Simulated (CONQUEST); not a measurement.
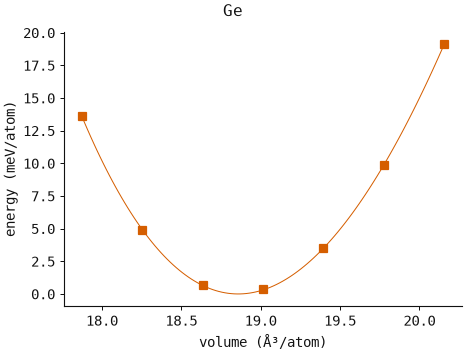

The plot gives the computed energy against volume for Ge, space group Imma (No. 74).

Starting cell:
```cif
data_structure
_symmetry_space_group_name_H-M 'P 1'
_symmetry_Int_Tables_number 1
_cell_length_a 2.8739
_cell_length_b 4.9918
_cell_length_c 5.3017
_cell_angle_alpha 90.000
_cell_angle_beta 90.000
_cell_angle_gamma 90.000
_cell_volume 76.06
loop_
_atom_site_label
_atom_site_type_symbol
_atom_site_fract_x
_atom_site_fract_y
_atom_site_fract_z
_atom_site_occupancy
Ge1 Ge 0.06406 0.00000 0.25000 1
Ge2 Ge 0.56406 0.50000 0.75000 1
Ge3 Ge 0.43594 0.50000 0.25000 1
Ge4 Ge 0.93594 0.00000 0.75000 1
```

Method: DFT in numerical atomic orbitals with pseudopotentials, no spin polarisation; energies at scaled volumes of the given cell, shape and fractions fixed, counted from the fit's minimum, third-order Birch-Murnaghan fit (CONQUEST 1.3). Level: PBEsol.

| setting | value |
| --- | --- |
| k mesh | 9×6×5 |
| occupations | Fermi–Dirac |
| smearing width | 0.05 eV |
| potentials | PseudoDojo NC PBEsol |
| program settings | basis DZP, grid points 32,48,60 |

From this curve and the settings, what does the calculation give for the pressure at the same points?

The pressure falls from 4.68 GPa at volume 17.87 Å³/atom to −4.53 GPa at 20.16 Å³/atom, and changes sign near 18.86 Å³/atom.

| volume (Å³/atom) | pressure (GPa) |
| --- | --- |
| 17.87 | 4.68 |
| 18.25 | 2.69 |
| 18.63 | 0.84 |
| 19.01 | −0.58 |
| 19.39 | −1.99 |
| 19.78 | −3.25 |
| 20.16 | −4.53 |

Keep in mind: shape and atomic fractions are frozen while scaling, which makes layered, chain and framework solids too stiff.

Run time: the PBEsol equation of state behind this needed 10 min on one thread of Intel Xeon Platinum 8259CL (Skylake/Cascade Lake). The host was shared with other jobs.
